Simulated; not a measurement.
# Ru: single points about a listed cell

How do energy, forces, pressure and gap of Ru change under further strains and shifts, swapped elements, distortions that keep the symmetry? Each case is one self-consistent run.

Computed with an electronic-structure code (DFT PBE, scalar-relativistic, plane waves, PAW, unless a step's input says otherwise).

1 further run of the same task is left out (set aside as unsound or not needed).

**1. The starting structure**

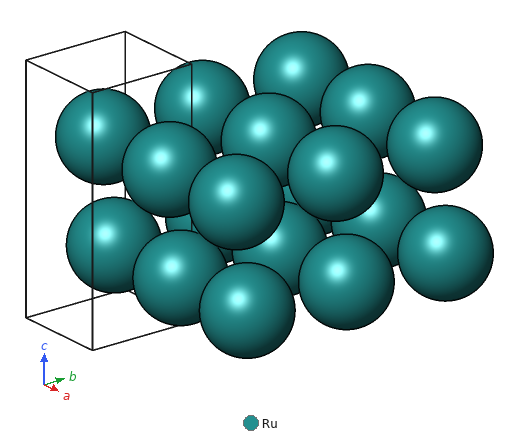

The starting structure, seen slightly off an axis (ruthenium teal). 3×3×1 cells are drawn.

As a file:

```xyz
2
Lattice="2.7058 0.0000 0.0000 -1.3529 2.3433 0.0000 0.0000 0.0000 4.2819" Properties=species:S:1:pos:R:3 pbc="T T T"
Ru    0.0000    1.5622    1.0705
Ru    1.3529    0.7811    3.2114
```

The structure comes from the Crystallography Open Database.

**2. Substitution of an element, cell strained: Ru → Zr, first probe**

The change: Zr takes all sites of Ru, and lengths are scaled by 1.119 as a first guess of the size; strain xx, yy, zz, yz, xz, xy = +1.4, +1.4, -0.1, +0.0, +0.0, +0.0 %.

input.yaml

```yaml
crystal:
  lattice:
    - [3.0712727622, 0.0, 0.0]
    - [-1.5356363811, 2.6598002341, 0.0]
    - [0.0, 0.0, 4.7883748632]
  atoms:
    - { symbol: Zr, position: [0.3333333333, 0.6666666667, 0.25] }
    - { symbol: Zr, position: [0.6666666667, 0.3333333333, 0.75] }
basis:
  ecutwfc: 420
kpoints:
  mp_grid: { grid: [6, 6, 4] }
hamiltonian:
  xc: pbe
scf:
  occupations: { method: gaussian, width: 0.1 }
output:
  forces: true
  stress: true
  eigenvalues: true
```

The log of the run, shortened:

```text
Warning: RAYON_NUM_THREADS=1 ignored (pool sized by the plan → 1); use --threads N
[...]
Pseudopotentials: kind: paw
Pseudopotential: Zr, paw, valence charge 12, recommended cutoff 420 eV (normal), Zr.paw
Functional definition: PBE
[...]
Crystal: 2 atoms, lattice volume = 39.116 Å³
Basis set: ecut = 420 eV, 761 PW (Γ), exchange–correlation on 48×48×72 points (8 copies of the dense FFT grid, shifted against one another)
Bands: 16, of which v1, the nominal top of the filled ones, is band 12 counted from 1 (11 counted from 0)
Symmetry: 24 space group operations
Space group: P63/mmc (ITA 194), of the structure as read, at distance tolerance 3.4e-5 Å
k-points: 21 of 144
[...]
SCF iter   1: F=—  HF=-8367.204413 eV  |F-HF|=—  |Δ(HF+E_count)|=         —  Δρ=4.41e-3  dr2=2.96e-3  ethr=1.77e-3  ⟨swp⟩=4.9  Hψ=1425  notcnv=0
[...]
SCF iter   6: F=-8367.205463 eV  HF=-8367.205463 eV  |F-HF|=7.46e-11  |Δ(HF+E_count)|=   1.29e-8  Δρ=1.43e-6  dr2=4.31e-10  ethr=1.80e-10  ⟨swp⟩=2.0  Hψ=1062  notcnv=0
[...]
SCF converged after 6 iterations
Free energy (F): -8367.205463 eV
[...]
E sigma→0 (E₀):  -8367.196429 eV
Entropy (-TS):   -0.018070 eV (-9.035 meV/atom)
Fermi energy:    17.146236 eV
[...]
--- Forces (eV/Å), atoms counted from 1 ---
  atom   1  Zr    -0.00000000    -0.00000000     0.00000000
  atom   2  Zr     0.00000000     0.00000000     0.00000000
[...]
--- Stress (GPa, compression-positive) ---
       19.986112      -0.000000       0.000000
       -0.000000      19.986112       0.000000
        0.000000       0.000000      24.937550
  P = ⅓ Tr σ = 21.6366 GPa (216.366 kbar)
--- Band table (eV; the first three rows and the last of 21) ---
  k-point 0: bands = ["-31.4939", "-31.1562", "-10.4307", "-8.9617", "-8.9617", "-8.7008", "-8.7008", "-8.6428", "11.1989", "13.5007", "17.8626", "17.8626", "18.3374", "18.8065", "18.8065", "19.2721"]
[...]
```

Wall time 2.3 s (1 thread of an Arm CPU, shared host); peak memory 0.29 GiB.

**3. One element swapped, cell strained: Ru → Zr**

Changes to input.yaml since step 2:

```diff
@@ -11,3 +11,3 @@
 kpoints:
-  mp_grid: { grid: [6, 6, 4] }
+  mp_grid: { grid: [15, 15, 10] }
 hamiltonian:
```

The log of the run, shortened:

```text
Warning: RAYON_NUM_THREADS=1 ignored (pool sized by the plan → 1); use --threads N
[...]
[... 3 set-up lines as earlier in the session ...]
[...]
Crystal: 2 atoms, lattice volume = 39.116 Å³
Basis set: ecut = 420 eV, 761 PW (Γ), exchange–correlation on 48×48×72 points (8 copies of the dense FFT grid, shifted against one another)
Bands: 16, of which v1, the nominal top of the filled ones, is band 12 counted from 1 (11 counted from 0)
[... 2 set-up lines as earlier in the session ...]
k-points: 162 of 2250
[...]
SCF iter   1: F=—  HF=-8367.185866 eV  |F-HF|=—  |Δ(HF+E_count)|=         —  Δρ=4.12e-3  dr2=2.50e-3  ethr=1.77e-3  ⟨swp⟩=4.9  Hψ=11083  notcnv=0
[...]
SCF iter   6: F=-8367.186985 eV  HF=-8367.186985 eV  |F-HF|=6.11e-10  |Δ(HF+E_count)|=   1.97e-8  Δρ=1.96e-6  dr2=1.10e-9  ethr=2.53e-10  ⟨swp⟩=2.2  Hψ=8409  notcnv=0
[...]
SCF converged after 6 iterations
Free energy (F): -8367.186985 eV
[...]
E sigma→0 (E₀):  -8367.182741 eV
Entropy (-TS):   -0.008488 eV (-4.244 meV/atom)
Fermi energy:    17.093143 eV
[...]
--- Forces (eV/Å), atoms counted from 1 ---
  atom   1  Zr    -0.00000000    -0.00000000     0.00000000
  atom   2  Zr     0.00000000     0.00000000     0.00000000
[...]
--- Stress (GPa, compression-positive) ---
       20.708360       0.000000       0.000000
        0.000000      20.708360       0.000000
        0.000000       0.000000      26.652771
  P = ⅓ Tr σ = 22.6898 GPa (226.898 kbar)
--- Band table (eV; the first three rows and the last of 162) ---
  k-point 0: bands = ["-31.5078", "-31.1705", "-10.4391", "-8.9761", "-8.9761", "-8.7155", "-8.7155", "-8.6529", "11.1982", "13.4989", "17.8548", "17.8548", "18.3328", "18.7979", "18.7979", "19.2707"]
[...]
```

It took 12 s on 1 thread of an Arm CPU, shared host; peak memory 0.37 GiB.

**4. A change within the space group**

The change: strain xx, yy, zz, yz, xz, xy = +0.1, +0.1, +9.1, +0.0, +0.0, +0.0 %.

input.yaml

```yaml
crystal:
  lattice:
    - [2.7087757135, 0.0, 0.0]
    - [-1.3543878567, 2.3458685811, 0.0]
    - [0.0, 0.0, 4.67198109]
  atoms:
    - { symbol: Ru, position: [0.3333333333, 0.6666666667, 0.25] }
    - { symbol: Ru, position: [0.6666666667, 0.3333333333, 0.75] }
basis:
  ecutwfc: 420
kpoints:
  mp_grid: { grid: [18, 18, 10] }
hamiltonian:
  xc: pbe
scf:
  occupations: { method: gaussian, width: 0.1 }
output:
  forces: true
  stress: true
  eigenvalues: true
  populations: true
```

The log of the run, shortened:

```text
Warning: RAYON_NUM_THREADS=1 ignored (pool sized by the plan → 1); use --threads N
[...]
[... 1 set-up line as earlier in the session ...]
Pseudopotential: Ru, paw, valence charge 16, recommended cutoff 420 eV (normal), Ru.paw
[... 1 set-up line as earlier in the session ...]
[...]
Crystal: 2 atoms, lattice volume = 29.688 Å³
Basis set: ecut = 420 eV, 597 PW (Γ), exchange–correlation on 40×40×64 points (8 copies of the dense FFT grid, shifted against one another)
Bands: 20, of which v1, the nominal top of the filled ones, is band 16 counted from 1 (15 counted from 0)
[... 1 set-up line as earlier in the session ...]
Space group: P63/mmc (ITA 194), of the structure as read, at distance tolerance 3.1e-5 Å
k-points: 222 of 3240
[...]
SCF iter   1: F=—  HF=-11757.057735 eV  |F-HF|=—  |Δ(HF+E_count)|=         —  Δρ=6.05e-3  dr2=2.33e-3  ethr=1.77e-3  ⟨swp⟩=5.0  Hψ=17093  notcnv=0
[...]
SCF converged after 6 iterations
Free energy (F): -11757.060956 eV
[...]
E sigma→0 (E₀):  -11757.056993 eV
Entropy (-TS):   -0.007925 eV (-3.962 meV/atom)
Fermi energy:    21.068542 eV
[...]
--- Forces (eV/Å), atoms counted from 1 ---
  atom   1  Ru     0.00000000     0.00000000     0.00000000
  atom   2  Ru    -0.00000000     0.00000000     0.00000000
[...]
--- Stress (GPa, compression-positive) ---
       -7.340847       0.000000       0.000000
        0.000000      -7.340847       0.000000
        0.000000       0.000000     -39.240853
  P = ⅓ Tr σ = -17.9742 GPa (-179.742 kbar)
--- Band table (eV; the first three rows and the last of 222) ---
  k-point 0: bands = ["-51.8941", "-51.7967", "-22.1472", "-21.4614", "-21.4545", "-21.4545", "-21.3756", "-21.3756", "13.6041", "15.5070", "18.2401", "18.8472", "18.8472", "19.2728", "19.2728", "20.4175", "20.4175", "21.4320", "22.1147", "22.1147"]
[...]
--- Löwdin populations: 2 sites ---
  site symbol       q [e]
     0     Ru     15.9067
     1     Ru     15.9067
  spilling = 0.005828 (of n_electrons = 32.000000)
```

Wall time 17 s (1 thread of an Arm CPU, shared host); peak memory 0.37 GiB.

Site by site:

```csv
atom,Löwdin electrons
Ru1,15.91
Ru2,15.91
```

The Löwdin counts miss 0.19 of the 32 electrons, which the atomic orbitals do not span, so they are no charges.

**5. A distortion of lower symmetry**

Against the listed cell: strain xx, yy, zz, yz, xz, xy = +4.8, -2.1, +5.1, +2.2, -1.3, +6.0 %; atoms moved by 0.03 Å root mean square, at most 0.03 Å.

input.yaml

```yaml
crystal:
  lattice:
    - [2.836489442, 0.1623479601, -0.0338766077]
    - [-1.2776472634, 2.2129547366, 0.0677408519]
    - [-0.053609388, 0.092831592, 4.498821054]
  atoms:
    - { symbol: Ru, position: [0.3461358408, 0.6730679204, 0.25] }
    - { symbol: Ru, position: [0.6538641592, 0.3269320796, 0.75] }
basis:
  ecutwfc: 420
kpoints:
  mp_grid: { grid: [16, 16, 8] }
hamiltonian:
  xc: pbe
scf:
  occupations: { method: gaussian, width: 0.1 }
output:
  forces: true
  stress: true
  eigenvalues: true
```

The log of the run, shortened:

```text
Warning: 2 symmetry operations that the atoms keep within the bar at which the run's group was sought (crystal.symmetry.tolerance 1.0e-5, or twice it) were not taken beside the 2 unitary ones that the detection took (of a slab, those that keep its plane). If the more symmetric cell is [...]
Warning: RAYON_NUM_THREADS=1 ignored (pool sized by the plan → 1); use --threads N
[...]
[... 3 set-up lines as earlier in the session ...]
[...]
Crystal: 2 atoms, lattice volume = 29.154 Å³
Basis set: ecut = 420 eV, 571 PW (Γ), exchange–correlation on 40×36×64 points (8 copies of the dense FFT grid, shifted against one another)
Bands: 20, of which v1, the nominal top of the filled ones, is band 16 counted from 1 (15 counted from 0)
Symmetry: 2 space group operations
Space group: P-1 (ITA 2), of the structure as read, at distance tolerance 3.1e-5 Å
k-points: 1028 of 2048
[...]
SCF iter   1: F=—  HF=-11756.882038 eV  |F-HF|=—  |Δ(HF+E_count)|=         —  Δρ=7.45e-3  dr2=3.82e-3  ethr=1.77e-3  ⟨swp⟩=5.0  Hψ=79423  notcnv=0
[...]
SCF iter   6: F=-11756.885134 eV  HF=-11756.885134 eV  |F-HF|=1.86e-8  |Δ(HF+E_count)|=   8.05e-9  Δρ=6.27e-6  dr2=2.20e-8  ethr=2.40e-10  ⟨swp⟩=2.6  Hψ=78914  notcnv=0
[...]
SCF converged after 6 iterations
Free energy (F): -11756.885134 eV
[...]
E sigma→0 (E₀):  -11756.880247 eV
Entropy (-TS):   -0.009774 eV (-4.887 meV/atom)
Fermi energy:    21.591841 eV
[...]
--- Forces (eV/Å), atoms counted from 1 ---
  atom   1  Ru    -0.43994765    -0.25399593    -0.00009832
  atom   2  Ru     0.43994765     0.25399593     0.00009832
[...]
--- Stress (GPa, compression-positive) ---
      -16.308016     -22.270715       3.722671
      -22.270715       9.407393      -6.446894
        3.722669      -6.446893     -22.944056
  P = ⅓ Tr σ = -9.9482 GPa (-99.482 kbar)
--- Band table (eV; the first three rows and the last of 1028) ---
  k-point 0: bands = ["-51.4408", "-51.3037", "-21.7837", "-21.0785", "-20.9901", "-20.9263", "-20.9211", "-20.7974", "14.0008", "15.8849", "18.1828", "18.5888", "18.9913", "20.4014", "20.4462", "20.8780", "20.9132", "22.0673", "22.4039", "23.0678"]
[...]
```

It took 66 s on 1 thread of an Arm CPU, shared host; peak memory 0.7 GiB.

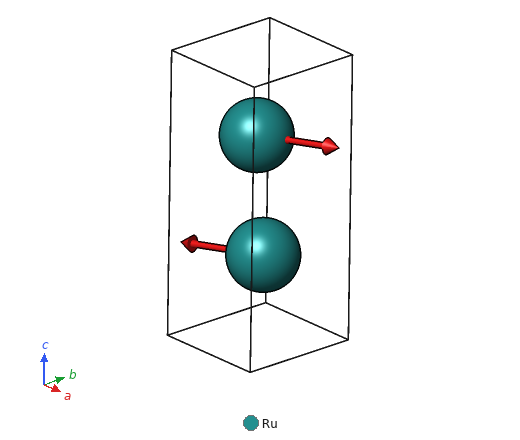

The distorted cell with the forces as red arrows; the longest stands for 0.51 eV/Å.

**6. All points side by side**

| step | case | energy (meV/atom) | pressure (GPa) | largest force (eV/Å) | gap on the mesh (eV) |
| --- | --- | --- | --- | --- | --- |
| 3 | one element swapped, cell strained: Ru → Zr | n/a | 22.7 | 0.00 | 0.00 |
| 4 | a change within the space group | +0.0 | -18.0 | 0.00 | 0.00 |
| 5 | a distortion of lower symmetry | +88.4* | -9.9 | 0.51 | 0.00 |

Energies are counted from step 4, with the smearing taken to zero; a star marks another k mesh, which can shift energies by itself, so starred rows don't rank against the others. Other atoms or functionals have another zero of energy (n/a). A gap of 0.00 means none on the mesh at this level.

In words: Among the distorted cells of the listed formula and level the largest force, 0.51 eV/Å, comes in step 5, shared by 2 atoms. The distorted cells of the listed formula and level show no gap on the mesh.
